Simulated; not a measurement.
## Single-point calculation of ZnH6C2

System: ZnH6C2 (molecule in a box, 9 atoms in the cell).
Method: DFT PBE+D3(BJ), scalar-relativistic, plane waves, PAW, no spin polarisation.

The structure derives from an entry of the Crystallography Open Database. It belongs to a series of runs on one base structure; here: the molecular layer at its places in the relaxed adsorbed structure. Figures and captions count atoms from 1; the log counts them from 0 in places.

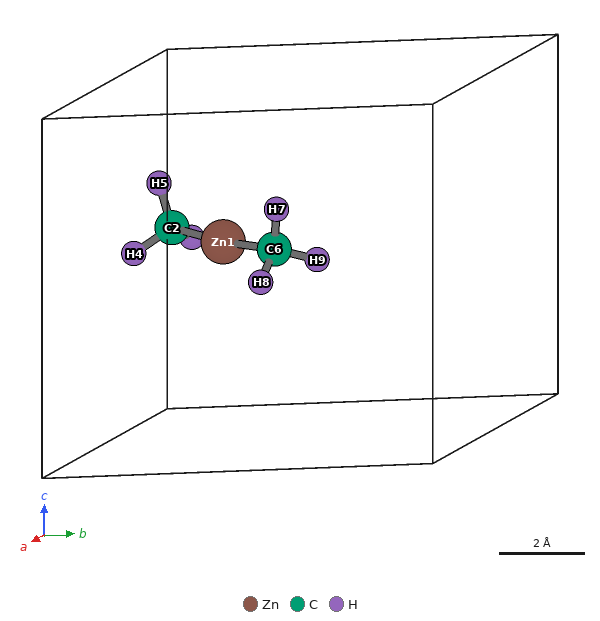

**Figure 1.** The input geometry (ball-and-stick view of the cell of the calculation, with the vacuum cut short, seen slightly off an axis; atoms are numbered from 1 in the order of the input).

### The input
```yaml
crystal:
  lattice:
    - [9.4716094051, 0.0, 0.0]
    - [-4.7358047026, 8.2026543596, 0.0]
    - [0.0, 0.0, 23.6729666277]
  atoms:
    - { symbol: Zn, position: [0.1736216025, 0.1989495864, 0.6059204575] }
    - { symbol: C, position: [-0.0356644018, 0.0007931257, 0.6085174637] }
    - { symbol: H, position: [-0.132174234, 0.0207415809, 0.5914422697] }
    - { symbol: H, position: [-0.0348972327, -0.0967520266, 0.5836646034] }
    - { symbol: H, position: [-0.0685454462, -0.0429233461, 0.6521802956] }
    - { symbol: C, position: [0.3829645783, 0.3967291448, 0.6103484464] }
    - { symbol: H, position: [0.4291956779, 0.4170471417, 0.6539502893] }
    - { symbol: H, position: [0.4738415086, 0.3909595018, 0.5830923721] }
    - { symbol: H, position: [0.3740530432, 0.5034520944, 0.5974235058] }
basis:
  ecutwfc: 420
kpoints:
  mp_grid: { grid: [2, 2, 1] }
hamiltonian:
  xc: pbe
  dispersion: d3bj
scf:
  occupations: { method: gaussian, width: 0.05 }
output:
  forces: true
  eigenvalues: true
  write_density: true
  volumetric_format: npy
efield:
  axis: 3
  dipole_correction: true
  ramp_width: 0.04
```

Run as:
```bash
dft run input.yaml --threads 8 --pin off --max-ram 20480MiB --backend cpu --events-out ev --progress --plain --runs-dir out
```

### What the program printed
```
Engine: dft, x86_64-unknown-linux-gnu
Pseudopotentials: kind: paw
Pseudopotential: Zn, paw, valence charge 12, recommended cutoff 420 eV (normal), Zn.paw
Pseudopotential: C, paw, valence charge 4, recommended cutoff 420 eV (normal), C.paw
Pseudopotential: H, paw, valence charge 1, recommended cutoff 420 eV (normal), H.paw
Functional definition: PBE
  parameter kappa = 0.804
  parameter beta = 0.06672455060314922
  exchange = pbe_x(kappa = kappa, mu = beta*pi^2/3)
  correlation = pbe_c(beta = beta)
Crystal: 9 atoms, lattice volume = 1839.208 Å³
Basis set: ecut = 420 eV, 36055 PW (Γ), exchange–correlation on 128×128×320 points (8 copies of the dense FFT grid, shifted against one another)
Bands: 22, of which v1, the nominal top of the filled ones, is band 13 counted from 1 (12 counted from 0)
Symmetry: 1 space group operations
Space group: P1 (ITA 1), of the structure as read, at distance tolerance 1.2e-4 Å
k-points: 4
Non-local potential: Zn, projectors of the file, l = 0: 2, l = 1: 2, l = 2: 3, l = 3: 1
Non-local potential: C, projectors of the file, l = 0: 2, l = 1: 2, l = 2: 1
Non-local potential: H, projectors of the file, l = 0: 2, l = 1: 1
PAW form: soft (Blöchl's): semilocal exchange-correlation on the pseudo side does not see the compensation charge
PAW one-centre angular grid: Zn, 590 points (default); XC on 64 Gauss nodes
PAW one-centre angular grid: C, 110 points (default); XC on 64 Gauss nodes
PAW one-centre angular grid: H, 110 points (default); XC on 64 Gauss nodes
Initial density: superposition of atomic densities (neutral atoms: chi_scale 0, normalization atom), corrected by the library's trained network
Initial wavefunctions: pseudopotential atomic-orbital guess
Functional: x = pbe(κ = 0.804, μ = 0.2195149727645171), c = pbe(β = 0.06672455060314922)
SCF iter   1: F=—  HF=-3916.765006 eV  |F-HF|=—  |Δ(HF+E_count)|=         —  Δρ=1.34e-3  dr2=4.83e-2  ethr=1.77e-3  p=-0.030 e·Å  D=-2.93e-3 V/Å  ΔV_dip=0.07 eV  dr2_dipole=7.38e-6  V_vac-E_F(+/−)=3.94/3.87 eV  ⟨swp⟩=12.2  Hψ=747  notcnv=0
efield: sawtooth ramp at fractional position 0.0985 (placed from the atoms, in the widest stretch of the axis that holds none; the zero of the levels goes with the place), width 0.0400; the density the first Hamiltonian is built on has a dipole p = -0.030 e·Å; the dipole correction subtracts the counter field D = -2.93e-3 V/Å, which shifts the + side's vacuum level by +0.07 eV against the − side's; the planar-averaged density in the ramp window peaks in size at 6.4e-7 e/Å³
preconditioner: auto → Resta (q_TF=auto, 1.342 Å⁻¹)  ε∞=1.2  [insulator: Δε(μ)=4.877 eV  Ē_g=10.667 eV  σ=0.050 eV  W_gap=1.00  n_scr=70 (ndim 8)  ℏωp=4.4 eV  f_vac=0.869  D(μ)=0.00/eV (n_scr^D=0)  ε∞_Penn≈1.2  vacuum switching on, ρ_ref=8.3e-3 e/Å³]
SCF iter   2: F=—  HF=-3916.768289 eV  |F-HF|=—  |Δ(HF+E_count)|=   3.28e-3  Δρ=6.22e-4  dr2=7.69e-3  ethr=1.86e-4  p=-0.024 e·Å  D=-2.34e-3 V/Å  ΔV_dip=0.06 eV  dr2_dipole=2.32e-6  V_vac-E_F(+/−)=3.72/3.66 eV  ⟨swp⟩=2.8  Hψ=188  notcnv=0  defer=19
SCF iter   3: F=—  HF=-3916.772073 eV  |F-HF|=—  |Δ(HF+E_count)|=   3.78e-3  Δρ=2.04e-4  dr2=1.30e-3  ethr=2.96e-5  p=-0.020 e·Å  D=-1.99e-3 V/Å  ΔV_dip=0.05 eV  dr2_dipole=2.19e-7  V_vac-E_F(+/−)=3.66/3.61 eV  ⟨swp⟩=2.0  Hψ=138  notcnv=0  defer=19
SCF iter   4: F=—  HF=-3916.774264 eV  |F-HF|=—  |Δ(HF+E_count)|=   2.19e-3  Δρ=1.82e-4  dr2=3.36e-4  ethr=5.01e-6  p=-0.018 e·Å  D=-1.80e-3 V/Å  ΔV_dip=0.04 eV  dr2_dipole=2.99e-8  V_vac-E_F(+/−)=3.59/3.54 eV  ⟨swp⟩=2.2  Hψ=131  notcnv=0  defer=19
SCF iter   5: F=—  HF=-3916.774215 eV  |F-HF|=—  |Δ(HF+E_count)|=   4.92e-5  Δρ=2.92e-5  dr2=1.51e-5  ethr=1.29e-6  p=-0.018 e·Å  D=-1.76e-3 V/Å  ΔV_dip=0.04 eV  dr2_dipole=1.24e-9  V_vac-E_F(+/−)=3.57/3.53 eV  ⟨swp⟩=2.0  Hψ=115  notcnv=0  defer=19
SCF iter   6: F=—  HF=-3916.774276 eV  |F-HF|=—  |Δ(HF+E_count)|=   6.11e-5  Δρ=6.16e-6  dr2=9.13e-7  ethr=5.79e-8  p=-0.018 e·Å  D=-1.74e-3 V/Å  ΔV_dip=0.04 eV  dr2_dipole=1.89e-9  V_vac-E_F(+/−)=3.57/3.53 eV  ⟨swp⟩=2.0  Hψ=132  notcnv=0  defer=19
SCF iter   7: F=-3916.774276 eV  HF=-3916.774276 eV  |F-HF|=2.79e-7  |Δ(HF+E_count)|=   1.72e-9  Δρ=2.20e-6  dr2=8.19e-8  ethr=3.85e-10  p=-0.018 e·Å  D=-1.75e-3 V/Å  ΔV_dip=0.04 eV  dr2_dipole=1.60e-11  V_vac-E_F(+/−)=3.57/3.52 eV  ⟨swp⟩=16.5  Hψ=719  notcnv=0
SCF 1 converged in 7 iterations: F = -3916.774276 eV  dr2 = 8.19e-8
  greatest PAW one-centre occupation: 0.986 electrons in one spin orbital (limit 2), on the Zn atom at site 0 (counted from 0), in its partial waves of l = 2
```

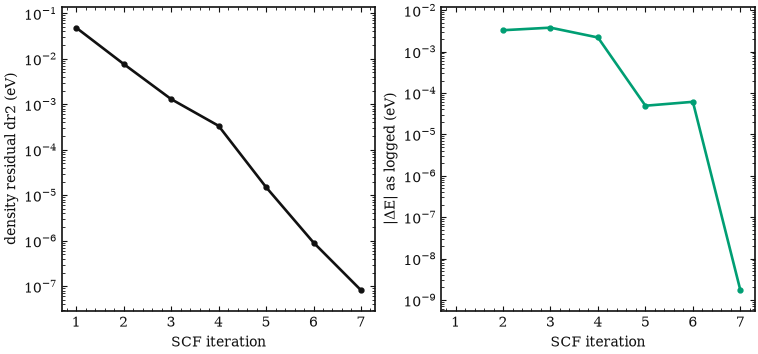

**Figure 2.** Convergence of the self-consistent field: density residual dr2 and size of the energy change against the SCF iteration. The residual falls at every step.

```
SCF converged after 7 iterations
Free energy (F): -3916.774276 eV
Harris-Foulkes:  -3916.774276 eV  (|F-HF|=2.79e-7)
Internal energy: -3916.774276 eV  (E = F + TS)
E sigma→0 (E₀):  -3916.774276 eV
Fermi energy:    -3.281602 eV
Dipole field:    D = -0.001754 V/Å  (p = -0.017826 e·Å, saw-weighted, corrected)
Work function:   Φ+ = 3.5661 eV   Φ− = 3.5246 eV
Levels:          The Fermi level and band energies are counted from a zero that moves with the ramp; work functions are not
--- Per-component energies (eV) ---
  E_band       = -265.592151
  E_kinetic    = 393.328438
  E_local      = -6893.889129  (includes V_loc(G=0)·N_el)
  E_nonlocal   = 673.379048
  E_hartree    = 3103.845799
  E_xc         = -286.824974
  E_vxc        = -239.469205  (∫ρ·V_xc dr)
  E_paw        = -2025.181138  (= ΣΔE_a)
  E_vpaw       = -406.606405  (= ΣTr[D̂ρ^β])
  E_aug_tail   = -0.008451  (compensation charges beyond the density's cutoff)
  E_efield     = 0.000016  (sawtooth field / dipole correction)
  E_vefield    = -0.011316  (∫n·V_field dr)
  E_ewald      = 1118.708455
  E_disp       = -0.132341  (pairwise vdW)
  E_smearing   = -0.000000  (= −TS)
  E_closure    = -0.000000  (closes the sum)
  Σ components = -3916.774276   (vs F -3916.774276, Δ=0.00e0)
--- Forces (eV/Å), atoms counted from 1 ---
  atom   1  Zn     0.01551033    -0.00356428     0.19914053
  atom   2  C      0.01309548     0.04874447    -0.11156684
  atom   3  H     -0.02041472    -0.01010882     0.00393654
  atom   4  H      0.00696291    -0.02486176    -0.00667344
  atom   5  H      0.00995908     0.01752200     0.00890676
  atom   6  C     -0.02794147    -0.03144131    -0.08170541
  atom   7  H     -0.01105332    -0.00713132    -0.01628590
  atom   8  H      0.01128064     0.00165472    -0.00199216
  atom   9  H      0.00261033     0.00918227     0.00627100
  max |Σ_I F_I| component: 3.11e-5 eV/Å
--- Band table (eV) ---
  k-point 0: bands = ["-16.1791", "-15.9053", "-10.7355", "-10.6001", "-10.5979", "-10.4179", "-10.4148", "-8.9453", "-8.9341", "-8.4988", "-8.4860", "-7.3652", "-5.7024", "-0.8612", "-0.3154", "-0.2047", "0.3239", "0.4123", "0.9457", "1.0388", "1.2851", "1.3757"]
  k-point 1: bands = ["-16.1768", "-15.9081", "-10.7331", "-10.6005", "-10.5982", "-10.4179", "-10.4148", "-8.9408", "-8.9298", "-8.5034", "-8.4908", "-7.3527", "-5.7426", "-0.3868", "-0.3402", "-0.1820", "0.1263", "0.7378", "0.8793", "0.8985", "0.9304", "1.0942"]
  k-point 2: bands = ["-16.1768", "-15.9081", "-10.7331", "-10.6005", "-10.5982", "-10.4179", "-10.4148", "-8.9408", "-8.9300", "-8.5034", "-8.4905", "-7.3528", "-5.7426", "-0.3784", "-0.3214", "-0.1724", "0.0865", "0.7286", "0.8803", "0.8972", "0.9291", "1.0984"]
  k-point 3: bands = ["-16.1791", "-15.9053", "-10.7355", "-10.6001", "-10.5979", "-10.4179", "-10.4148", "-8.9452", "-8.9352", "-8.4988", "-8.4851", "-7.3655", "-5.7024", "-0.5463", "-0.3751", "-0.2170", "0.5508", "0.7735", "0.8405", "0.8559", "0.8681", "0.9270"]
```

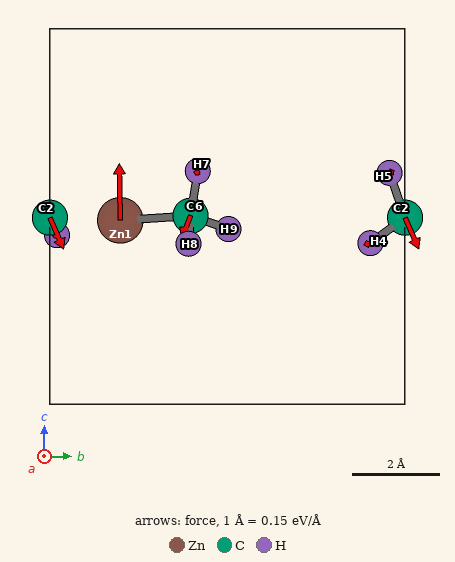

**Figure 3.** Forces on the atoms as red arrows (ball-and-stick view of the cell of the calculation, with the vacuum cut short, along the a axis; bonded neighbours outside the cell are drawn too; atoms are numbered from 1 in the order of the input); the smallest are left out. The largest act on Zn1 (0.20 eV/Å); C2 (0.12 eV/Å); C6 (0.09 eV/Å). The geometry is not a stationary point of this energy.

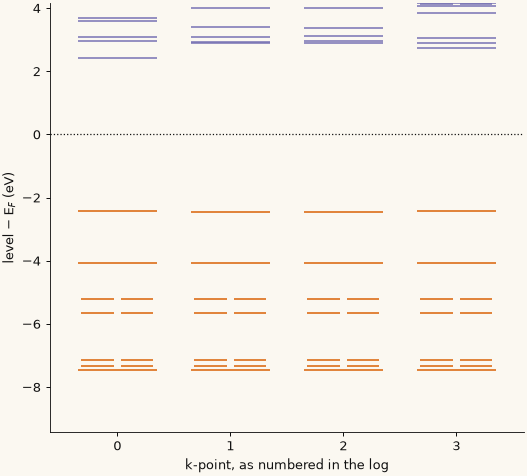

**Figure 4.** Kohn–Sham levels near the Fermi level (dotted) at the few k-points that the log prints; levels within 0.02 eV of each other stand side by side. Among these points the highest filled and lowest empty levels are 4.84 eV apart, which is the gap on the mesh.

### Results in brief

| quantity | value |
| --- | --- |
| outcome | converged |
| electrons treated | 26 |
| free energy | −3916.7743 eV |
| Fermi energy | −3.282 eV |
| gap on the k-point mesh | 4.84 eV |
| largest force (length of the vector) | 0.200 eV/Å |
| hardware | 8 threads of AMD EPYC (Zen 3), 32 GiB of memory available, shared host |
| wall time | 3.2 s (CPU time 22 s) |
| peak memory | 1.8 GiB |
